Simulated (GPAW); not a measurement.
# Band structure of AlN

AlN (space group F4̄3m, No. 216), a = 4.368 Å. The bands below were computed with LDA in GPAW (a plane-wave cutoff of 600 eV). Dots are the computed points. Zero is the top of the valence band.

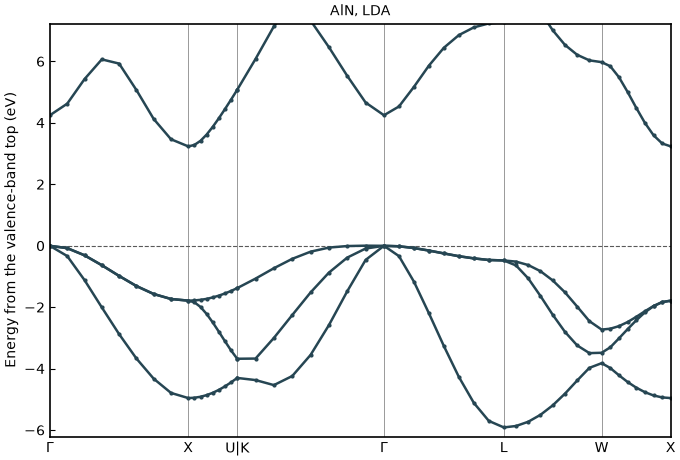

**Where on the path is the highest filled state?** Between Γ and K (about 13 % of the way from Γ).

**Where is the bottom of the conduction band?** At X.

**Is the gap on this path direct, and how large is it?** Indirect, 3.23 eV; the smallest vertical gap is 4.25 eV.

Gaps from LDA tend to fall short of measured ones, often by a third or more. This is not the usual form of AlN, which has the space group P6₃mc.

Wall times in the study that this comes from, which may hold more runs than are used here (GPAW, LDA, AlN, 2 atoms, cutoff 600 eV), all on 8 MPI ranks of Intel Xeon Platinum 8488C (Sapphire Rapids), shared host:

| run | k-mesh | wall time |
| --- | --- | --- |
| SCF | 10×10×10 | 4.3 s |
| bands | – | 4.2 s |

Each time is that of one step. Some steps read the files of earlier runs, which need not all be listed here.
